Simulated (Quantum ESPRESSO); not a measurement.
# Monolayer MgCl2, strain +4 %: surface electronic structure, part 4 of 4

Aim: the bands that angle-resolved photoemission would see on monolayer MgCl2, strain +4 %, and the vacuum level.

Quantum ESPRESSO 7.5; DFT, PBEsol, plane waves, ultrasoft GBRV pseudopotentials, scalar-relativistic.

So far, gap on the k-mesh (eV): step 2 (relaxation) 5.18.

### 5. Projected DOS and spectra (continued)

Shapes are the site's partial DOS without matrix elements, which overweights lines from ligand s bands. Emission peaks, by row:

```
                line  energy (eV)  height (%)
           Cl K-beta       -1.258       93.57
           Cl K-beta      -0.4582         100
Cl K-beta, E along x       -1.408       91.83
Cl K-beta, E along x      -0.2082       89.86
Cl K-beta, E along y       -1.408       91.83
Cl K-beta, E along y      -0.2082       89.86
Cl K-beta, E along z      -0.6582       142.4
             Cl L2,3       -12.56         100
             Mg L2,3       -12.71       75.92
             Mg L2,3       -2.558         100
```

Recipe: projected DOS times atomic cross section and asymmetry factor (unpolarised light, 60° from the beam), occupied states only, a Lorentzian width of 0.05 eV growing by 0 eV per eV of binding energy, and a resolution of 0.2 eV. Each atom is damped by exp[−depth/(λ cos θ)], θ = 75° from the normal, λ from the universal curve. Curves are cut 10 eV under the photon energy, above any shell that the free atom's threshold puts out of reach, or at the lower edge of the window: 11.2 eV at 21.2 eV, 14.7 eV at 150 eV, 14.7 eV at 250 eV, 14.7 eV at 1486.7 eV and 14.7 eV at 5414.7 eV. A star in tables and legends marks shells that hold the states left over by the projection (0.8 % of the filled ones), a stand-in for orbitals that the files don't project on. Matrix elements of the solid and inelastic losses aren't modelled, nor non-dipole terms, which matter above 3 keV.

Share of each shell in the spectrum's area (%), by photon energy:

```
shell  21.2 eV  150 eV  250 eV  1486.7 eV  5414.7 eV
Cl 3s      0.0    23.3    25.8       53.0       78.1
Cl 3p     99.9    76.2    73.5       46.0       20.8
```

### 6. Bands by layer

The bands are solved at chosen points on the fixed potential, and their plane-wave coefficients give each state's share by layer.

bands.in

```
&control
  calculation = 'bands'
  prefix = 'pes'
  outdir = './tmp'
  pseudo_dir = './pp'
  verbosity = 'high'
/
&system
  ibrav = 0
  nat = 3
  ntyp = 2
  ecutwfc = 40.0
  ecutrho = 200.0
  occupations = 'smearing'
  nbnd = 20
  smearing = 'fd'
  degauss = 0.00147
/
&electrons
  conv_thr = 1.8e-08
  mixing_beta = 0.3
  electron_maxstep = 120
  mixing_mode = 'local-TF'
  diago_full_acc = .true.
/
ATOMIC_SPECIES
Cl 35.4500 cl_pbesol_v1.4.uspp.F.UPF
Mg 24.3050 mg_pbesol_v1.4.uspp.F.UPF
CELL_PARAMETERS angstrom
 4.090822400 0.000000000 0.000000000
 0.000000000 4.090822400 0.000000000
 0.000000000 0.000000000 17.661941630
ATOMIC_POSITIONS crystal
Cl 0.000000000 0.500000000 0.568668350
Mg 0.500000000 0.500000000 0.500000000
Cl 0.500000000 0.000000000 0.431331650
K_POINTS crystal
48
 0.50000000 0.50000000 0.00000000 1
 0.47500000 0.47500000 0.00000000 1
 0.45000000 0.45000000 0.00000000 1
 0.42500000 0.42500000 0.00000000 1
 0.40000000 0.40000000 0.00000000 1
 0.37500000 0.37500000 0.00000000 1
 ! [... 40 more points ...]
 0.50000000 0.42857143 0.00000000 1
 0.50000000 0.46428571 0.00000000 1
```

Command:

```sh
$ OMP_NUM_THREADS=1 mpirun -n 4 pw.x -nk 4 -in bands.in > bands.out
```

The program printed:

```text
[banner, memory and clock lines left out]
Program PWSCF v.7.5 starts

          URL

     Atomic positions and unit cell read from directory:
     ./tmp/pes.save/

     Message from routine setup:
     using ibrav=0 with symmetry is DISCOURAGED, use correct ibrav instead

     G-vector sticks info

     bravais-lattice index     =            0
     lattice parameter (alat)  =       7.7305  a.u.
     unit-cell volume          =    1994.6022 (a.u.)^3
     number of atoms/cell      =            3
     number of atomic types    =            2
     number of electrons       =        24.00
     number of Kohn-Sham states=           20
     kinetic-energy cutoff     =      40.0000  Ry
     charge density cutoff     =     200.0000  Ry
     Exchange-correlation= SLA  PW   PSX  PSC
                           (   1   4  10   8   0   0   0)

     celldm(1)=   7.730534  celldm(2)=   0.000000  celldm(3)=   0.000000
     celldm(4)=   0.000000  celldm(5)=   0.000000  celldm(6)=   0.000000

     crystal axes: (cart. coord. in units of alat)
               a(1) = (   1.000000   0.000000   0.000000 )
               a(2) = (   0.000000   1.000000   0.000000 )
               a(3) = (   0.000000   0.000000   4.317455 )

     reciprocal axes: (cart. coord. in units 2 pi/alat)
               b(1) = (  1.000000  0.000000  0.000000 )
               b(2) = (  0.000000  1.000000  0.000000 )
               b(3) = (  0.000000  0.000000  0.231618 )

     PseudoPot. # 1 for Cl read from file:
     ./pp/cl_pbesol_v1.4.uspp.F.UPF
     Pseudo is Ultrasoft + core correction, Zval =  7.0
     Generated by new atomic code, or converted to UPF format
     Using radial grid of  909 points,  6 beta functions with:
                l(1) =   0
                l(2) =   0
                l(3) =   1
                l(4) =   1
                l(5) =   2
                l(6) =   2
     Q(r) pseudized with  8 coefficients,  rinner =    1.300   1.300   1.300
                                                       1.300   1.300

     PseudoPot. # 2 for Mg read from file:
     ./pp/mg_pbesol_v1.4.uspp.F.UPF
     Pseudo is Ultrasoft, Zval = 10.0
     Generated by new atomic code, or converted to UPF format
     Using radial grid of  821 points,  7 beta functions with:
                l(1) =   0
                l(2) =   0
                l(3) =   0
                l(4) =   1
                l(5) =   1
                l(6) =   2
                l(7) =   2
     Q(r) pseudized with  8 coefficients,  rinner =    1.200   1.200   1.200
                                                       1.200   1.200

     atomic species   valence    mass     pseudopotential
     Cl                7.00    35.45000     Cl( 1.00)
     Mg               10.00    24.30500     Mg( 1.00)

      8 Sym. Ops. (no inversion) found

                                    s                        frac. trans.

      isym =  1     identity

 cryst.   s( 1) = (     1          0          0      )
                  (     0          1          0      )
                  (     0          0          1      )

 cart.    s( 1) = (  1.0000000  0.0000000  0.0000000 )
                  (  0.0000000  1.0000000  0.0000000 )
                  (  0.0000000  0.0000000  1.0000000 )

      isym =  2     180 deg rotation - cart. axis [0,0,1]

 cryst.   s( 2) = (    -1          0          0      )
                  (     0         -1          0      )
                  (     0          0          1      )

 cart.    s( 2) = ( -1.0000000  0.0000000  0.0000000 )
                  (  0.0000000 -1.0000000  0.0000000 )
                  (  0.0000000  0.0000000  1.0000000 )

      isym =  3     180 deg rotation - cart. axis [1,1,0]

 cryst.   s( 3) = (     0          1          0      )
                  (     1          0          0      )
                  (     0          0         -1      )

 cart.    s( 3) = (  0.0000000  1.0000000  0.0000000 )
[...]
isym =  4     180 deg rotation - cart. axis [1,-1,0]

 cryst.   s( 4) = (     0         -1          0      )
[...]
cart.    s( 4) = (  0.0000000 -1.0000000  0.0000000 )
[...]
isym =  5     inv. 180 deg rotation - cart. axis [0,1,0]

 cryst.   s( 5) = (     1          0          0      )
[...]
cart.    s( 5) = (  1.0000000  0.0000000  0.0000000 )
[...]
isym =  6     inv. 180 deg rotation - cart. axis [1,0,0]

 cryst.   s( 6) = (    -1          0          0      )
[...]
cart.    s( 6) = ( -1.0000000  0.0000000  0.0000000 )
[...]
isym =  7     inv.  90 deg rotation - cart. axis [0,0,-1]

 cryst.   s( 7) = (     0          1          0      )
[...]
cart.    s( 7) = (  0.0000000 -1.0000000  0.0000000 )
[...]
(  0.0000000  0.0000000 -1.0000000 )

      isym =  8     inv.  90 deg rotation - cart. axis [0,0,1]

 cryst.   s( 8) = (     0         -1          0      )
                  (     1          0          0      )
                  (     0          0         -1      )

 cart.    s( 8) = (  0.0000000  1.0000000  0.0000000 )
                  ( -1.0000000  0.0000000  0.0000000 )
                  (  0.0000000  0.0000000 -1.0000000 )

   Cartesian axes

     site n.     atom                  positions (alat units)
[...]
2        Mg     tau(   2) = (  0.5000000  0.5000000  0.5000000  )
         3        Cl     tau(   3) = (  0.5000000  0.0000000  0.4313317  )

     number of k points=    48  Fermi-Dirac smearing, width (Ry)=  0.0015
                       cart. coord. in units 2pi/alat
        k(    1) = (   0.5000000   0.5000000   0.0000000), wk =   0.0416667
        k(    2) = (   0.4750000   0.4750000   0.0000000), wk =   0.0416667
        k(    3) = (   0.4500000   0.4500000   0.0000000), wk =   0.0416667
        k(    4) = (   0.4250000   0.4250000   0.0000000), wk =   0.0416667
        k(    5) = (   0.4000000   0.4000000   0.0000000), wk =   0.0416667
        k(    6) = (   0.3750000   0.3750000   0.0000000), wk =   0.0416667
        k(    7) = (   0.3500000   0.3500000   0.0000000), wk =   0.0416667
        k(    8) = (   0.3250000   0.3250000   0.0000000), wk =   0.0416667
        k(    9) = (   0.3000000   0.3000000   0.0000000), wk =   0.0416667
        k(   10) = (   0.2750000   0.2750000   0.0000000), wk =   0.0416667
[...]
cryst. coord.
[...]
k(   44) = (   0.5000000   0.3214286   0.0000000), wk =   0.0416667
        k(   45) = (   0.5000000   0.3571429   0.0000000), wk =   0.0416667
        k(   46) = (   0.5000000   0.3928571   0.0000000), wk =   0.0416667
        k(   47) = (   0.5000000   0.4285714   0.0000000), wk =   0.0416667
        k(   48) = (   0.5000000   0.4642857   0.0000000), wk =   0.0416667

     Dense  grid:    95347 G-vectors     FFT dimensions: (  36,  36, 160)

     Smooth grid:    68127 G-vectors     FFT dimensions: (  32,  32, 135)

     Dynamical RAM for                 wfc:       2.60 MB

     Dynamical RAM for     wfc (w. buffer):       2.60 MB

     Dynamical RAM for           str. fact:       2.91 MB

     Dynamical RAM for           local pot:       0.00 MB

     Dynamical RAM for          nlocal pot:       7.15 MB

     Dynamical RAM for                qrad:       3.03 MB

     Dynamical RAM for          rho,v,vnew:       9.11 MB

     Dynamical RAM for           G-vectors:       5.98 MB

     Dynamical RAM for          h,s,v(r/c):       0.07 MB

     Dynamical RAM for          <psi|beta>:       0.02 MB

     Dynamical RAM for                 psi:       5.20 MB

     Dynamical RAM for                hpsi:       5.20 MB

     Dynamical RAM for                spsi:       5.20 MB

     Dynamical RAM for      wfcinit/wfcrot:       5.21 MB

     Dynamical RAM for           addusdens:      76.38 MB

     The potential is recalculated from file :
     ./tmp/pes.save/charge-density

     negative rho (up, down):  3.071E-02 0.000E+00
     Starting wfcs are   13 randomized atomic wfcs +    7 random wfcs

     Band Structure Calculation
     Davidson diagonalization with overlap

     Computing kpt #:     1  of    12 on this pool

     Computing kpt #:     2  of    12 on this pool

     Computing kpt #:     3  of    12 on this pool

     Computing kpt #:     4  of    12 on this pool

     Computing kpt #:     5  of    12 on this pool

     Computing kpt #:     6  of    12 on this pool

     Computing kpt #:     7  of    12 on this pool

     Computing kpt #:     8  of    12 on this pool

     Computing kpt #:     9  of    12 on this pool

     Computing kpt #:    10  of    12 on this pool

     Computing kpt #:    11  of    12 on this pool

     Computing kpt #:    12  of    12 on this pool

     ethr =  7.50E-11,  avg # of iterations = 68.4

     End of band structure calculation

          k = 0.5000 0.5000 0.0000 (  8480 PWs)   bands (ev):

   -78.8666 -45.8561 -45.8141 -45.8141 -18.2246 -18.2246  -8.6010  -7.3409
    -6.9197  -6.5193  -6.5193  -5.9362   1.5726   1.5726   2.8606   4.2952
     4.6217   5.2223   5.6811   6.0659

          k = 0.4750 0.4750 0.0000 (  8517 PWs)   bands (ev):

   -78.8666 -45.8561 -45.8141 -45.8141 -18.2271 -18.2244  -8.5949  -7.3430
    -6.9202  -6.5184  -6.5156  -5.9317   1.5795   1.5898   2.8613   4.2960
     4.5716   5.1780   5.5574   5.9894

          k = 0.4500 0.4500 0.0000 (  8501 PWs)   bands (ev):

   -78.8666 -45.8561 -45.8141 -45.8141 -18.2343 -18.2237  -8.5767  -7.3489
    -6.9217  -6.5154  -6.5046  -5.9188   1.5997   1.6408   2.8620   4.2980
     4.4245   5.0501   5.3643   5.7263

          k = 0.4250 0.4250 0.0000 (  8487 PWs)   bands (ev):

   -78.8666 -45.8561 -45.8140 -45.8140 -18.2460 -18.2227  -8.5466  -7.3579
    -6.9238  -6.5096  -6.4869  -5.8989   1.6313   1.7241   2.8581   4.1997
     4.3007   4.8581   5.1785   5.4465

          k = 0.4000 0.4000 0.0000 (  8519 PWs)   bands (ev):

   -78.8666 -45.8561 -45.8140 -45.8140 -18.2620 -18.2212  -8.5050  -7.3688
    -6.9263  -6.5003  -6.4632  -5.8742   1.6699   1.8366   2.8435   3.9305
     4.2998   4.6376   4.9804   5.1837

          k = 0.3750 0.3750 0.0000 (  8523 PWs)   bands (ev):

[...]
4.2626   4.4504   4.7540   4.9495

          k = 0.3500 0.3500 0.0000 (  8493 PWs)   bands (ev):

[...]
4.0998   4.4025   4.5068   4.7562

          k = 0.3250 0.3250 0.0000 (  8483 PWs)   bands (ev):

[...]
3.8868   4.2584   4.4227   4.6111

          k = 0.3000 0.3000 0.0000 (  8505 PWs)   bands (ev):

[...]
3.6758   4.0316   4.4272   4.5390

          k = 0.2750 0.2750 0.0000 (  8505 PWs)   bands (ev):

[...]
3.4854   3.8559   4.3446   4.5648

[...]
k = 0.5000 0.3214 0.0000 (  8516 PWs)   bands (ev):

[...]
4.1512   4.5863   4.8469   5.2045

          k = 0.5000 0.3571 0.0000 (  8498 PWs)   bands (ev):

[...]
4.2383   4.7535   4.9683   5.3790

          k = 0.5000 0.3929 0.0000 (  8494 PWs)   bands (ev):

[...]
-6.9321  -6.5000  -6.4880  -5.8998   1.6670   1.6978   2.8393   4.2583
     4.2807   4.9187   5.1350   5.5837

          k = 0.5000 0.4286 0.0000 (  8514 PWs)   bands (ev):

   -78.8666 -45.8561 -45.8141 -45.8140 -18.2304 -18.2277  -8.5770  -7.3481
    -6.9235  -6.5134  -6.5045  -5.9188   1.6148   1.6287   2.8586   4.2942
     4.4380   5.0676   5.3384   5.8075

          k = 0.5000 0.4643 0.0000 (  8514 PWs)   bands (ev):

   -78.8666 -45.8561 -45.8141 -45.8141 -18.2261 -18.2254  -8.5948  -7.3430
    -6.9203  -6.5183  -6.5155  -5.9316   1.5832   1.5867   2.8611   4.2957
     4.5720   5.1790   5.5524   6.0290

     XML data file, pseudopotentials, collected wavefunctions

                                        0.00s GPU  (     724 calls)
```

Wall time 31 s (4 MPI ranks of Arm Neoverse V2, shared host); 2 min of CPU time.

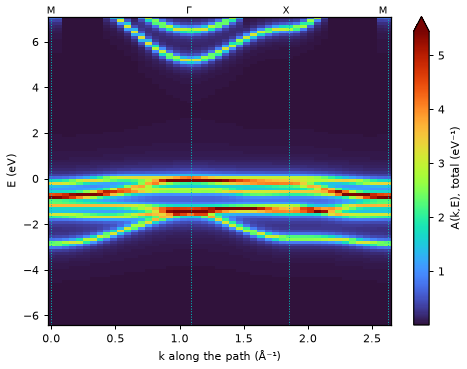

A(k,E), total over k along the path and E. Zero: valence-band maximum.

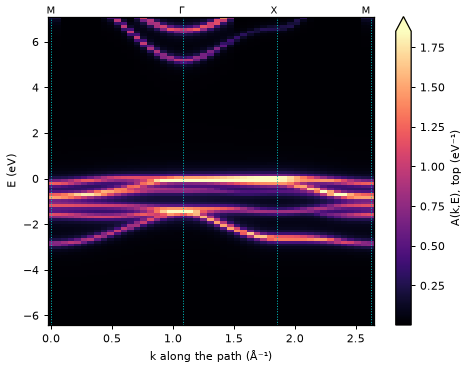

A(k,E), top over k along the path and E. Zero: valence-band maximum.

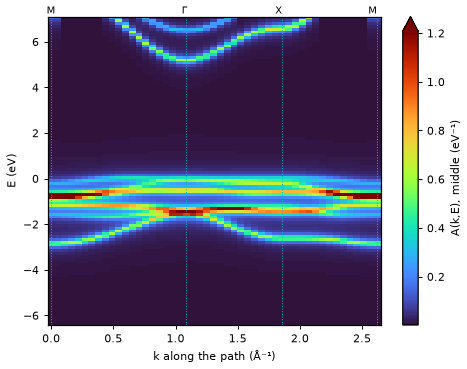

A(k,E), middle over k along the path and E. Zero: valence-band maximum.

Peaks of A(k,E) at the labelled points: for each region the eleven nearest the zero at most, each over 6 % of that point's highest, and the highest may be left out; weight and spread sum the levels within three half widths or 0.3 eV, so near peaks share levels. Peaks of the spectral function, the first 40 of 49 rows:

```
point  weight on  E (eV)  A (1/eV)  weight near the peak  rms spread of levels (eV)
    M      total   -2.86     3.234                     1                          0
    M      total    -1.6     3.483                     1                          0
    M      total   -1.18      3.77                     1                          0
    M      total   -0.78     6.698                     2                          0
    M      total    -0.2     3.415                     1                          0
    M        top   -2.86     0.951                 0.293                          0
    M        top    -1.6     1.239                 0.361                          0
    M        top   -1.18     1.185                 0.317                          0
    M        top   -0.78     1.811                 0.534                          0
    M        top    -0.2      1.26                 0.376                          0
    M     middle   -2.86     0.622                 0.193                          0
    M     middle    -1.6     0.318                 0.081                          0
    M     middle   -1.18     0.658                 0.165                          0
    M     middle   -0.78      1.98                 0.609                          0
    M     middle    -0.2     0.278                 0.067                          0
    Γ      total   -1.42     8.093                     3                      0.048
    Γ      total   -0.52     3.567                     1                          0
    Γ      total   -0.04      6.54                     2                          0
    Γ      total    5.18     3.205                     1                          0
    Γ      total     6.5     3.204                     1                          0
    Γ        top   -1.42     2.525                 0.919                      0.047
    Γ        top   -0.52     0.977                 0.265                          0
    Γ        top   -0.04      2.33                 0.717                          0
    Γ        top    5.18     0.964                   0.3                          0
    Γ        top     6.5     1.182                  0.37                          0
    Γ     middle   -1.48     1.549                 0.607                      0.051
    Γ     middle   -0.52     0.951                 0.284                          0
    Γ     middle   -0.04     0.626                 0.182                          0
    Γ     middle    5.18     0.596                 0.187                          0
    Γ     middle     6.5     0.304                 0.094                          0
    X      total   -2.62      3.24                     1                          0
    X      total   -1.44      3.97                     2                      0.098
    X      total   -1.26         4                     2                      0.098
    X      total    -0.6      3.59                     1                          0
    X      total   -0.22     4.073                     2                      0.102
    X      total   -0.04     3.933                     2                      0.102
    X      total    6.58     3.169                     1                          0
    X        top   -2.62     1.736                 0.542                          0
    X        top   -1.46     0.808                 0.245                       0.01
    X        top    -0.6     0.501                 0.114                          0
```

States with weight above 0.08 nearest the zero at M of the zone, within the window kept, -2.9 to 7.3 eV (levels that the program groups as degenerate share a row):

```
E (eV)  weight, total  weight, top  weight, middle
 -2.86           1.00         0.29            0.19
 -1.60           1.00         0.36            0.08
 -1.18           1.00         0.32            0.17
 -0.78           2.00         0.53            0.61
 -0.19           1.00         0.38            0.07
  7.31           2.00         0.58            0.42
```

States with weight above 0.08 nearest the zero at Γ of the zone, within the window kept, -2.9 to 7.3 eV (levels that the program groups as degenerate share a row):

```
E (eV)  weight, total  weight, top  weight, middle
 -1.50           1.00         0.27            0.33
 -1.40           2.00         0.65            0.28
 -0.52           1.00         0.27            0.28
 -0.04           2.00         0.72            0.18
  5.18           1.00         0.30            0.19
  6.50           1.00         0.37            0.09
```

States with weight above 0.08 nearest the zero at X of the zone, within the window kept, -2.9 to 7.3 eV (levels that the program groups as degenerate share a row):

```
E (eV)  weight, total  weight, top  weight, middle
 -2.62           1.00         0.54            0.19
 -1.45           1.00         0.24            0.24
 -1.25           1.00         0.00            0.13
 -0.61           1.00         0.11            0.25
 -0.22           1.00         0.29            0.17
 -0.02           1.00         0.70            0.11
  6.59           1.00         0.09            0.23
```

### 7. Results

* ionisation potential: 8.01 eV
* electron affinity (Kohn–Sham): 2.83 eV

**Reading.** The valence top of monolayer MgCl2, strain +4 % lies 8.01 eV below the vacuum and the lowest empty level 2.83 eV. The gap on the path is indirect, from a point between M and Γ to Γ. At 21.2 eV the valence spectrum has its highest listed peaks within 10.8 eV at 0.1 eV (Cl 3p), 0.6 eV (Cl 3p), 1.4 eV (Cl 3p) and 2.5 eV (Cl 3p). At 1486.7 eV the valence spectrum has its highest listed peaks within 13 eV at 1.4 eV (Cl 3p) and 12.5 eV (Cl 3s). The shell named is the one with most of the intensity, cross sections included, not always the one with most states there. In the main run, from 1486.7 eV towards hard X-rays the Cl 3s share grows by 25 points, as its cross section falls more slowly with photon energy than those of the shells it gains on. The structure comes from a computed Materials Project entry, not from a measurement. The strain counts from the parent's lattice, not from this functional's own. The affinity uses the Kohn–Sham gap, which is too small, so the true affinity is lower and the true ionisation potential usually higher.

[Logs are printed without paths, hosts, clocks, repeated set-up lines and the standing remarks that a program may print on its own settings, such as how far it seeks lower states.]

[Hosts, paths, dates, database ids (printed as entryN), source tags and the programs' standing remarks are cut or masked in the printed files.]

[Maps of the electrostatic potential energy from the unnamed code leave out the sawtooth potential of an applied field or a dipole correction, so their vacuum need not be flat; work functions include it.]
